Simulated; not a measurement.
# Single-point calculation of Ti₁₂CN₁₂O (part 1 of 2)

System: Ti₁₂CN₁₂O (slab, 26 atoms in the cell).
Method: DFT PBE+D3(BJ), scalar-relativistic, plane waves, PAW, PAW set soft_1, no spin polarisation.

The structure derives from an entry of the Crystallography Open Database. Figures and captions count atoms from 1; the log counts them from 0 in places.

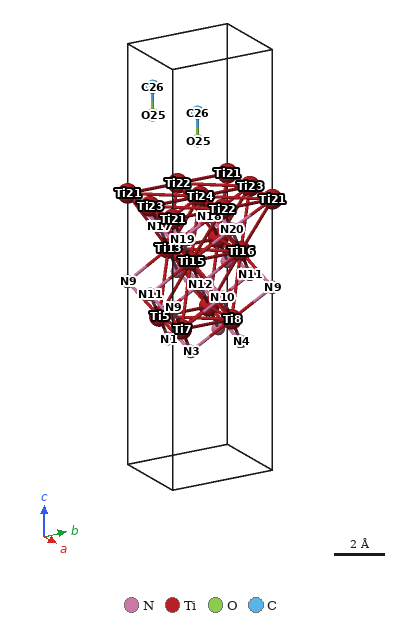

Figure 1. The structure (ball-and-stick view of the cell of the calculation, with the vacuum cut short, seen slightly off an axis; atoms are numbered from 1 in the order of the input). An atom can appear more than once, as a periodic image.

## The input
```yaml
crystal:
  lattice:
    - [5.9473589866, 0.0, 0.0]
    - [-2.9736794933, 5.1505639679, 0.0]
    - [0.0, 0.0, 24.7731729649]
  atoms:
    - { symbol: "N", position: [0.1666666667, 0.3333333333, 0.161464985] }
    - { symbol: "N", position: [0.1666666667, 0.8333333333, 0.161464985] }
    - { symbol: "N", position: [0.6666666667, 0.3333333333, 0.161464985] }
    - { symbol: "N", position: [0.6666666667, 0.8333333333, 0.161464985] }
    - { symbol: Ti, position: [0.3333333333, 0.1666666667, 0.2104695906] }
    - { symbol: Ti, position: [0.3333333333, 0.6666666667, 0.2104695906] }
    - { symbol: Ti, position: [0.8333333333, 0.1666666667, 0.2104695906] }
    - { symbol: Ti, position: [0.8333333333, 0.6666666667, 0.2104695906] }
    - { symbol: "N", position: [0.0, 0.0, 0.2594741961] }
    - { symbol: "N", position: [0.0, 0.5, 0.2594741961] }
    - { symbol: "N", position: [0.5, 0.0, 0.2594741961] }
    - { symbol: "N", position: [0.5, 0.5, 0.2594741961] }
    - { symbol: Ti, position: [0.1666666667, 0.3333333333, 0.3099190185] }
    - { symbol: Ti, position: [0.1666666667, 0.8333333333, 0.3099190185] }
    - { symbol: Ti, position: [0.6666666667, 0.3333333333, 0.3099190185] }
    - { symbol: Ti, position: [0.6666666667, 0.8333333333, 0.3099190185] }
    - { symbol: "N", position: [0.3333333333, 0.1666666667, 0.3593636491] }
    - { symbol: "N", position: [0.3333333333, 0.6666666667, 0.3593636491] }
    - { symbol: "N", position: [0.8333333333, 0.1666666667, 0.3593636491] }
    - { symbol: "N", position: [0.8333333333, 0.6666666667, 0.3593636491] }
    - { symbol: Ti, position: [0.0, 0.0, 0.404597868] }
    - { symbol: Ti, position: [0.0, 0.5, 0.404597868] }
    - { symbol: Ti, position: [0.5, 0.0, 0.404597868] }
    - { symbol: Ti, position: [0.5, 0.5, 0.404597868] }
    - { symbol: O, position: [0.0, 0.25, 0.5256966067] }
    - { symbol: C, position: [0.0, 0.25, 0.5721177899] }
basis:
  ecutwfc: 420
kpoints:
  mp_grid: { grid: [6, 6, 1] }
hamiltonian:
  xc: pbe
  pseudopotentials: { kind: paw, paw: { folder: soft_1 } }
  dispersion: d3bj
scf:
  occupations: { method: gaussian, width: 0.1 }
output:
  forces: true
  eigenvalues: true
  write_density: true
  write_potential: true
  elf: true
  volumetric_format: npy
efield:
  axis: 3
  dipole_correction: true
  ramp_width: 0.04
```

Run on 4 threads of Arm Neoverse V2, 24 GiB of memory available, shared host.

Run as:
```bash
dft run input.yaml --threads 4 --pin off --max-ram 12288MiB --backend cpu --events-out ev --progress --plain --runs-dir out
```

## Output
```
Engine: dft, aarch64-unknown-linux-gnu
Pseudopotentials: kind: paw
Pseudopotential: N, paw, valence charge 5, recommended cutoff 420 eV (normal), [file]
Pseudopotential: Ti, paw, valence charge 12, recommended cutoff 420 eV (normal), [file]
Pseudopotential: O, paw, valence charge 6, recommended cutoff 420 eV (normal), [file]
Pseudopotential: C, paw, valence charge 4, recommended cutoff 420 eV (normal), [file]
Functional definition: PBE
  parameter kappa = 0.804
  parameter beta = 0.06672455060314922
  exchange = pbe_x(kappa = kappa, mu = beta*pi^2/3)
  correlation = pbe_c(beta = beta)
Crystal: 26 atoms, lattice volume = 758.858 Å³
Basis set: ecut = 420 eV, 14771 PW (Γ), exchange–correlation on 80×80×360 points (8 copies of the dense FFT grid, shifted against one another)
Bands: 133, of which v1, the nominal top of the filled ones, is band 107 counted from 1 (106 counted from 0)
Symmetry: 2 space group operations
Space group: Cm (ITA 8), of the structure as read, at distance tolerance 9.1e-5 Å
k-points: 13 of 36 (time reversal used)
Non-local potential: N, projectors of the file, l = 0: 2, l = 1: 2, l = 2: 1
Non-local potential: Ti, projectors of the file, l = 0: 3, l = 1: 2, l = 2: 3, l = 3: 1
Non-local potential: O, projectors of the file, l = 0: 2, l = 1: 2, l = 2: 1
Non-local potential: C, projectors of the file, l = 0: 2, l = 1: 2, l = 2: 1
PAW form: soft (Blöchl's): semilocal exchange-correlation on the pseudo side does not see the compensation charge
PAW one-centre angular grid: N, 110 points (default); XC on 64 Gauss nodes
PAW one-centre angular grid: Ti, 590 points (default); XC on 64 Gauss nodes
PAW one-centre angular grid: O, 110 points (default); XC on 64 Gauss nodes
PAW one-centre angular grid: C, 110 points (default); XC on 64 Gauss nodes
Initial density: superposition of atomic densities (neutral atoms: chi_scale 0, normalization atom)
Initial wavefunctions: pseudopotential atomic-orbital guess
Functional: x = pbe(κ = 0.804, μ = 0.2195149727645171), c = pbe(β = 0.06672455060314922)
SCF iter   1: F=—  HF=-35487.367323 eV  |F-HF|=—  |Δ(HF+E_count)|=         —  Δρ=1.19e-1  dr2=3.43e2  ethr=3.10e-3  p=0.000 e·Å  D=1.33e-7 V/Å  ΔV_dip=-0.00 eV  dr2_dipole=9.62e1  V_vac-E_F(+/−)=8.05/8.05 eV  ⟨swp⟩=7.3  Hψ=8365  notcnv=0
efield: sawtooth ramp at fractional position 0.8468 (placed from the atoms, in the widest stretch of the axis that holds none; the zero of the levels goes with the place), width 0.0400; the density the first Hamiltonian is built on has a dipole p = 0.000 e·Å; the dipole correction subtracts the counter field D = 1.33e-7 V/Å, which shifts the + side's vacuum level by -0.00 eV against the − side's; the planar-averaged density in the ramp window peaks in size at 4.7e-7 e/Å³
preconditioner: auto → LDOS  [metal: Δε(μ)=0.012 eV  Ē_g=9.643 eV  σ=0.100 eV  W_gap=0.07  n_scr=136 (ndim 8)  ℏωp=14.5 eV  f_vac=0.568  D(μ)=9.43/eV (n_scr^D=52)  β→1.0]
SCF iter   2: F=—  HF=-35549.607436 eV  |F-HF|=—  |Δ(HF+E_count)|=    6.22e1  Δρ=2.20e-1  dr2=2.70e3  ethr=3.10e-3  p=1.876 e·Å  D=4.47e-1 V/Å  ΔV_dip=-11.08 eV  dr2_dipole=1.92e3  V_vac-E_F(+/−)=-1.05/10.03 eV  ⟨swp⟩=22.7  Hψ=17271  notcnv=0  defer=215  recentre
SCF iter   3: F=—  HF=-35458.261722 eV  |F-HF|=—  |Δ(HF+E_count)|=    9.13e1  Δρ=4.96e-2  dr2=1.05e2  ethr=3.10e-3  p=0.169 e·Å  D=4.02e-2 V/Å  ΔV_dip=-1.00 eV  dr2_dipole=3.99e1  V_vac-E_F(+/−)=6.76/7.74 eV  ⟨swp⟩=8.4  Hψ=7536  notcnv=1  defer=198
SCF iter   4: F=—  HF=-35459.218365 eV  |F-HF|=—  |Δ(HF+E_count)|=   9.57e-1  Δρ=4.91e-2  dr2=1.06e2  ethr=3.10e-3  p=-1.056 e·Å  D=-2.52e-1 V/Å  ΔV_dip=6.24 eV  dr2_dipole=6.66e0  V_vac-E_F(+/−)=14.95/8.73 eV  ⟨swp⟩=7.7  Hψ=3977  notcnv=0  defer=214
SCF iter   5: F=—  HF=-35452.580534 eV  |F-HF|=—  |Δ(HF+E_count)|=    6.64e0  Δρ=1.54e-2  dr2=1.49e1  ethr=3.10e-3  p=-0.272 e·Å  D=-6.48e-2 V/Å  ΔV_dip=1.61 eV  dr2_dipole=7.45e0  V_vac-E_F(+/−)=9.80/8.20 eV  ⟨swp⟩=4.5  Hψ=3232  notcnv=0  defer=220
SCF iter   6: F=—  HF=-35452.157903 eV  |F-HF|=—  |Δ(HF+E_count)|=   4.23e-1  Δρ=1.15e-2  dr2=4.26e0  ethr=3.10e-3  p=-0.255 e·Å  D=-6.07e-2 V/Å  ΔV_dip=1.50 eV  dr2_dipole=3.06e0  V_vac-E_F(+/−)=9.68/8.19 eV  ⟨swp⟩=3.4  Hψ=2667  notcnv=0  defer=208
SCF iter   7: F=—  HF=-35451.859770 eV  |F-HF|=—  |Δ(HF+E_count)|=   2.98e-1  Δρ=6.30e-3  dr2=1.35e0  ethr=1.99e-3  p=-0.077 e·Å  D=-1.83e-2 V/Å  ΔV_dip=0.45 eV  dr2_dipole=2.86e-3  V_vac-E_F(+/−)=8.77/8.33 eV  ⟨swp⟩=2.1  Hψ=2313  notcnv=0  defer=213
SCF iter   8: F=—  HF=-35451.672515 eV  |F-HF|=—  |Δ(HF+E_count)|=   1.87e-1  Δρ=4.34e-3  dr2=6.34e-1  ethr=6.32e-4  p=0.360 e·Å  D=8.58e-2 V/Å  ΔV_dip=-2.13 eV  dr2_dipole=3.97e-1  V_vac-E_F(+/−)=6.12/8.24 eV  ⟨swp⟩=2.2  Hψ=2242  notcnv=0  defer=213
SCF iter   9: F=—  HF=-35451.621792 eV  |F-HF|=—  |Δ(HF+E_count)|=   5.07e-2  Δρ=3.74e-3  dr2=5.76e-1  ethr=2.96e-4  p=0.508 e·Å  D=1.21e-1 V/Å  ΔV_dip=-3.00 eV  dr2_dipole=3.00e-1  V_vac-E_F(+/−)=5.23/8.24 eV  ⟨swp⟩=1.8  Hψ=2095  notcnv=0  defer=213
SCF iter  10: F=—  HF=-35451.581131 eV  |F-HF|=—  |Δ(HF+E_count)|=   4.07e-2  Δρ=2.21e-3  dr2=1.09e-1  ethr=2.69e-4  p=0.512 e·Å  D=1.22e-1 V/Å  ΔV_dip=-3.02 eV  dr2_dipole=2.40e-2  V_vac-E_F(+/−)=5.25/8.27 eV  ⟨swp⟩=2.0  Hψ=1843  notcnv=0  defer=213
SCF iter  11: F=—  HF=-35451.561185 eV  |F-HF|=—  |Δ(HF+E_count)|=   1.99e-2  Δρ=1.34e-3  dr2=8.06e-2  ethr=5.08e-5  p=0.556 e·Å  D=1.33e-1 V/Å  ΔV_dip=-3.28 eV  dr2_dipole=4.95e-2  V_vac-E_F(+/−)=4.98/8.27 eV  ⟨swp⟩=2.2  Hψ=2639  notcnv=0  defer=215
SCF iter  12: F=—  HF=-35451.548402 eV  |F-HF|=—  |Δ(HF+E_count)|=   1.28e-2  Δρ=7.21e-4  dr2=1.52e-2  ethr=3.77e-5  p=0.594 e·Å  D=1.42e-1 V/Å  ΔV_dip=-3.51 eV  dr2_dipole=1.82e-3  V_vac-E_F(+/−)=4.77/8.28 eV  ⟨swp⟩=2.1  Hψ=2101  notcnv=0  defer=215
SCF iter  13: F=—  HF=-35451.542516 eV  |F-HF|=—  |Δ(HF+E_count)|=   5.89e-3  Δρ=3.56e-4  dr2=1.46e-3  ethr=7.12e-6  p=0.649 e·Å  D=1.55e-1 V/Å  ΔV_dip=-3.84 eV  dr2_dipole=4.46e-5  V_vac-E_F(+/−)=4.44/8.28 eV  ⟨swp⟩=3.1  Hψ=3201  notcnv=0  defer=224
SCF iter  14: F=—  HF=-35451.542560 eV  |F-HF|=—  |Δ(HF+E_count)|=   4.44e-5  Δρ=2.00e-4  dr2=3.78e-4  ethr=6.83e-7  p=0.647 e·Å  D=1.54e-1 V/Å  ΔV_dip=-3.82 eV  dr2_dipole=1.59e-5  V_vac-E_F(+/−)=4.46/8.28 eV  ⟨swp⟩=3.1  Hψ=2466  notcnv=0  defer=224
SCF iter  15: F=—  HF=-35451.542560 eV  |F-HF|=—  |Δ(HF+E_count)|=   6.04e-8  Δρ=5.86e-5  dr2=4.80e-5  ethr=1.77e-7  p=0.647 e·Å  D=1.54e-1 V/Å  ΔV_dip=-3.82 eV  dr2_dipole=3.02e-7  V_vac-E_F(+/−)=4.46/8.28 eV  ⟨swp⟩=2.7  Hψ=2344  notcnv=0  defer=224
SCF iter  16: F=—  HF=-35451.542753 eV  |F-HF|=—  |Δ(HF+E_count)|=   1.93e-4  Δρ=3.26e-5  dr2=1.07e-5  ethr=2.24e-8  p=0.646 e·Å  D=1.54e-1 V/Å  ΔV_dip=-3.82 eV  dr2_dipole=9.28e-8  V_vac-E_F(+/−)=4.46/8.28 eV  ⟨swp⟩=2.8  Hψ=2486  notcnv=0  defer=224
SCF iter  17: F=—  HF=-35451.542756 eV  |F-HF|=—  |Δ(HF+E_count)|=   2.69e-6  Δρ=9.93e-6  dr2=1.18e-6  ethr=5.01e-9  p=0.646 e·Å  D=1.54e-1 V/Å  ΔV_dip=-3.82 eV  dr2_dipole=6.32e-9  V_vac-E_F(+/−)=4.46/8.28 eV  ⟨swp⟩=2.5  Hψ=2445  notcnv=0  defer=224
SCF iter  18: F=—  HF=-35451.542757 eV  |F-HF|=—  |Δ(HF+E_count)|=   1.27e-6  Δρ=6.34e-6  dr2=4.32e-7  ethr=5.49e-10  p=0.646 e·Å  D=1.54e-1 V/Å  ΔV_dip=-3.82 eV  dr2_dipole=2.99e-9  V_vac-E_F(+/−)=4.46/8.28 eV  ⟨swp⟩=2.7  Hψ=2536  notcnv=0  defer=224
SCF iter  19: F=—  HF=-35451.542758 eV  |F-HF|=—  |Δ(HF+E_count)|=   2.21e-7  Δρ=3.66e-6  dr2=1.46e-7  ethr=2.02e-10  p=0.646 e·Å  D=1.54e-1 V/Å  ΔV_dip=-3.82 eV  dr2_dipole=2.28e-9  V_vac-E_F(+/−)=4.46/8.28 eV  ⟨swp⟩=2.9  Hψ=2360  notcnv=0  defer=224
SCF iter  20: F=-35451.542758 eV  HF=-35451.542758 eV  |F-HF|=6.69e-8  |Δ(HF+E_count)|=   3.43e-8  Δρ=1.72e-6  dr2=3.84e-8  ethr=4.67e-11  p=0.646 e·Å  D=1.54e-1 V/Å  ΔV_dip=-3.82 eV  dr2_dipole=7.51e-10  V_vac-E_F(+/−)=4.46/8.28 eV  ⟨swp⟩=31.2  Hψ=19243  notcnv=0
SCF 1 converged in 20 iterations: F = -35451.542758 eV  dr2 = 3.84e-8
  greatest PAW one-centre occupation: 0.999 electrons in one spin orbital (limit 2), on the Ti atom at site 22 (counted from 0), in its partial waves of l = 0
```

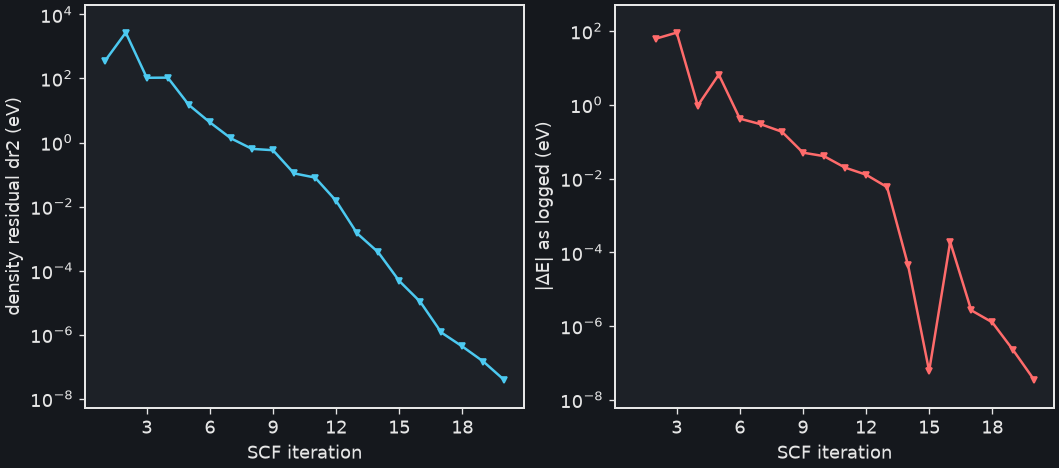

Figure 2. Convergence of the self-consistent field: density residual dr2 and size of the energy change against the SCF iteration. The residual comes down, with one marked jump up, by a factor of about 8, at step 2.

```
WARN: The output density's exchange-correlation potential varies sharply where the density is thin. Do not read a vacuum level from v_tot or v_xc, or from such a field of the output density. On a cell that repeats whose density bears no net charge and no dipole along the vacuum's axis use v_es (v_loc + v_h of the components); under efield.dipole_correction with no amplitude use v_es + v_field, which holds any external_charges[].barrier, or the levels of the report's work_function block, which leave it out; under a non-zero efield.amplitude the vacuum is tilted and has no level; on a cell that repeats and bears such a dipole with no correction it is tilted too, and efield.dipole_correction with no amplitude gives each side of its ramp a level where efield: is served; in a cell that repeats whose density bears a net charge (total_charge, or a fill off its count) it is curved and has none; of a slab under crystal.periodic whose density bears no net charge use v_es, which has a level on each side, short of where the two are joined; of another it falls or rises all the way out and has none; of a slab beside external_charges read slab_vacuum_level instead, which it has where they leave it neutral. The grid or the basis barely resolves most such structure, and the values can differ between equally converged runs; as a rule a tighter scf.convergence.dr2_threshold does not remove it. Where the density itself ripples (under the LDA too) a higher basis.ecutwfc lessens it. The files hold the spikes' plane waves up to the density's cutoff. Files: v_tot_of_output_density and the like, and their columns of v_z.tsv (output.write_potential); v_xc_of_output_density and the like, and their columns of v_comp_z.tsv (output.write_potential_components). Measured: with its Gaussian average of σ = 0.25 Å subtracted twice, the exchange-correlation potential is over 0.1 eV at 2482 of the grid points where the equally averaged density (valence and model cores) is under 1e-3 e/Å³, and 0.908 eV at the most among them, at an averaged density of 3.1e-4 e/Å³. The input density's (outcome.potential() and, of a run that writes arrays, v_tot and v_xc) is over 0.1 eV, so measured, at 2499 points of its own thin density, 0.909 eV at the most. See output.write_potential in the manual, Limitations
SCF converged after 20 iterations
Free energy (F): -35451.542758 eV
Harris-Foulkes:  -35451.542758 eV  (|F-HF|=6.69e-8)
Internal energy: -35451.431641 eV  (E = F + TS)
E sigma→0 (E₀):  -35451.487199 eV
Entropy (-TS):   -0.111117 eV (-4.274 meV/atom)
Fermi energy:    1.061850 eV
Dipole field:    D = 0.154149 V/Å  (p = 0.646456 e·Å, saw-weighted, corrected)
Work function:   Φ+ = 4.4592 eV   Φ− = 8.2780 eV
Levels:          The Fermi level and band energies are counted from a zero that moves with the ramp; work functions are not
--- Per-component energies (eV) ---
  E_band       = -4250.751871
  E_kinetic    = 5140.949566
  E_local      = -263268.393199  (includes V_loc(G=0)·N_el)
  E_nonlocal   = 1221.777372
  E_hartree    = 128881.203734
  E_xc         = -2225.353188
  E_vxc        = -2798.605002  (∫ρ·V_xc dr)
  E_paw        = -14291.613432  (= ΣΔE_a)
  E_vpaw       = -2358.791610  (= ΣTr[D̂ρ^β])
  E_aug_tail   = 0.009793  (compensation charges beyond the density's cutoff)
  E_efield     = 0.049825  (sawtooth field / dipole correction)
  E_vefield    = 49.916455  (∫n·V_field dr)
  E_ewald      = 109098.102972
  E_disp       = -8.165084  (pairwise vdW)
  E_smearing   = -0.111117  (= −TS)
  E_closure    = 0.000000  (closes the sum)
  Σ components = -35451.542758   (vs F -35451.542758, Δ=0.00e0)
```

Cost: the PBE+D3(BJ) single point behind this (26 atoms in its input) took 84 s on 4 threads of Arm Neoverse V2. The machine was shared, so the time is rough. The program was a development build.
